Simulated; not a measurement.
# CHOSi+ (singlet): inputs that go wrong

2 inputs are run for CHOSi+ (singlet) as typed; the log has to tell whether the result can be used and what must change.

Method: the settings change from run to run; program: unnamed code, Gaussian basis.

25 further runs of the same task are left out: 15 that didn't finish, 10 set aside as unsound or not needed. Runs told in other sessions of the task aren't counted.

### Step 1. The system

The geometry is a PBE0/def2-TZVP stationary point (not a proven minimum) of the parent state, kept for this charge and spin.

4 atoms, charge 1, spin multiplicity 1.

Atoms are counted from 1 here; the program's logs count them from 0.

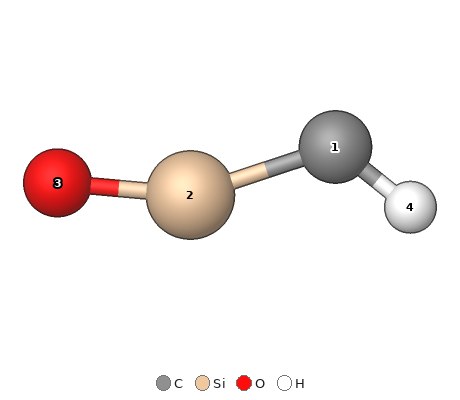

The structure; carbon grey, silicon light orange, oxygen red, hydrogen white; atoms are numbered from 1 in the order of the file.

### Step 2. Try 1

Contents of in.yaml:

```yaml
crystal:
  periodic: [false, false, false]
  atoms:
    - {symbol: C, position_ang: [0.000000, -0.252496, 1.704393]}
    - {symbol: Si, position_ang: [0.000000, 0.153083, 0.018811]}
    - {symbol: O, position_ang: [0.000000, -0.110768, -1.469523]}
    - {symbol: H, position_ang: [0.000000, 0.501477, 2.492415]}
basis:
  gaussian: {orbitals: cc-pVDZ, point_charges: [{charge: 1.00, position_ang: [4.478, -0.949, -0.241]}]}
total_charge: 1
correlation: {method: sc_nevpt2, electrons: outside_noble_gas, active_space: {window: {electrons: 2, orbitals: 200}}}
```

Started as:

```console
$ dft run in.yaml --threads 1 --pin off --events-out ev --progress --plain --max-ram 2393MiB
```

Standard output:

```text
Functional definition: HF
  name "HF"
  cite "Fock, Z. Phys. 61, 126 (1930) doi:10.1007/BF01340294"
  parent pbe
  exchange = exact_x
  correlation = 0
489 factors; integrals over basis functions are off by at most 6.6e-4 eV
mean field evaluation 1: about -10917.7629 eV, gradient 7.0e1 eV
mean field evaluation 2: about -10917.7667 eV, gradient 7.0e1 eV
mean field evaluation 4: about -10928.2649 eV, gradient 1.0e1 eV
mean field evaluation 8: about -10928.7473 eV, gradient 4.0e-1 eV
mean field evaluation 16: about -10915.0573 eV, gradient 2.0e1 eV
mean field -10928.75062565 eV, -401.6241777193 hartree, gradient 2.5e-6 eV, S^2 0.000000; 2 other end points of the search recorded, 0 dependent functions left out; unrestricted orbitals would lower it
reference -10928.75062565 eV, -401.6241777193 hartree; 14, 14 occupied and 37, 37 virtual orbitals, 489 factors
Error: 2 electrons in 200 orbitals form no window around the highest filled level of the reference
```

Wall time 0.63 s (1 thread of Intel Xeon Platinum 8375C at 2.90GHz, shared host).

**Diagnosis.** The run stopped with an error. The active window can't be built from these electrons and orbitals. Cure: choose counts that fit the spin, the electrons and the basis.

### Step 3. Try 2

Contents of in.yaml:

```yaml
crystal:
  periodic: [false, false, false]
  atoms:
    - {symbol: C, position_ang: [0.000000, -0.252496, 1.704393]}
    - {symbol: Si, position_ang: [0.000000, 0.153083, 0.018811]}
    - {symbol: O, position_ang: [0.000000, -0.110768, -1.469523]}
    - {symbol: H, position_ang: [0.000000, 0.501477, 2.492415]}
basis:
  gaussian: {orbitals: cc-pVDZ}
total_charge: 1
correlation: {method: fic_mrcisd_q, electrons: all, active_space: {window: {electrons: 2, orbitals: 2}, places: [1, 2]}}
```

The command is unchanged.

Standard output:

```text
Error: invalid value for `correlation.active_space`: name one of window, places and ras
```

Run time: 0.03 s. Hardware: 1 thread of Intel Xeon Platinum 8375C at 2.90GHz, shared host.

**Diagnosis.** The run was refused. The active space is defined twice. Cure: keep one definition.

### Step 4. How the runs ended

```tsv
try	level	ended	cause	time
1	NEVPT2(2,200)/cc-pVDZ	stopped by an error	the active window can't be built from these electrons and orbitals	0.63 s
2	MRCISD+Q(2,2)/cc-pVDZ	refused	the active space is defined twice	0.03 s
```

1 stopped by an error, 1 refused.
